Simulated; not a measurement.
# SrPtAs: Eliashberg function

SrPtAs in the hexagonal space group P6₃/mmc, a = 4.239 Å and c = 8.912 Å. Computed with PBEsol: phonons by linear response on 3 × 3 × 2 wavevectors and couplings interpolated to an 18 × 18 × 8 mesh, at the computed lattice constants.

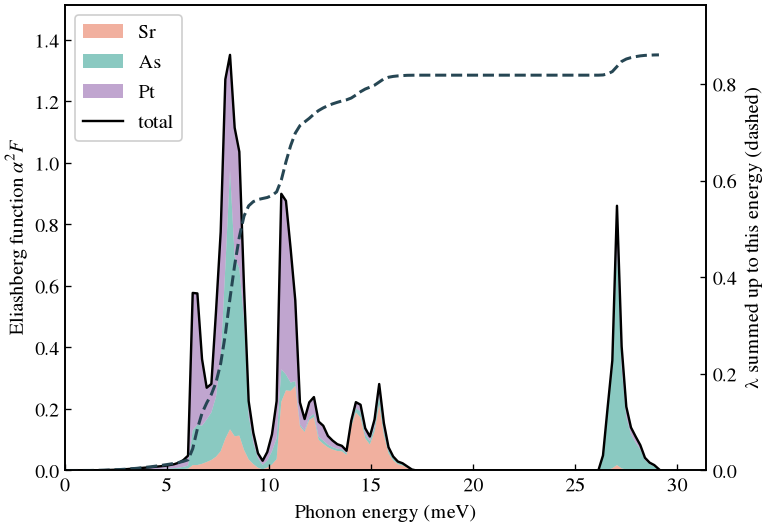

α²F counts the phonons at each energy, weighted by how strongly they scatter electrons at the Fermi level; λ is twice the integral of α²F(ω)/ω. The dashed line ends at λ = 0.86. Half of it comes from phonons under 8.4 meV. Pt accounts for 43 % of λ. The logarithmic mean of the phonon energies, weighted by the coupling, is 9.2 meV. With μ* = 0.1 for the Coulomb repulsion the Allen–Dynes formula turns these numbers into a superconducting transition near 6.0 K, an estimate that depends strongly on λ and μ*. Halving the mesh of the coupling within this run changes λ by 7 %, so it is settled no better than that.

Spin–orbit coupling is left out; with Pt in the crystal it can change these values noticeably.

Run time: 74 s on 1 × NVIDIA GB200 with 16 threads of Arm Neoverse V2, shared host (DFPT phonons and electron-phonon coupling, PBEsol, SrAsPt, 6 atoms, k-mesh 9×9×4, cutoff 420 eV, q-mesh 3×3×2, dense mesh 18×18×8).
